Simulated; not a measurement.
# X-ray emission from the valence band of CdF₂

CdF₂, cubic, space group Fm3̄m (No. 225), a = 5.388 Å. An LDA calculation by the program (a plane-wave cutoff of 420 eV and 8 × 8 × 8 k-points); the density of states was taken on 14 × 14 × 14 k-points. Each emission line was made from the density of states around the emitting atom, broadened by 0.3 eV (Gaussian, full width), by the core hole's lifetime and by 0.08 eV more for each eV of depth, for the lifetime of the hole that is left in the band, without transition matrix elements; energies count from the valence-band top, not from the core level.

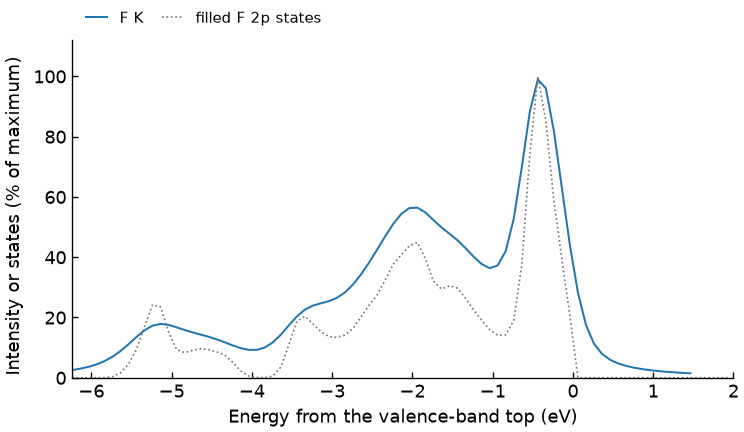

Maxima of at least 15 % of a line's height: F K at −5.1 eV (18 %), −2.0 eV (57 %) and −0.4 eV (100 %). Each line shows only some of the states around its own atom: F K the p states of F.

Run time: 4 s on 2 threads of AMD EPYC 7R43 (Zen 3), shared host (SCF, bands and DOS, LDA, CdF2, 3 atoms, k-mesh 8×8×8, cutoff 420 eV, dense mesh 14×14×14).
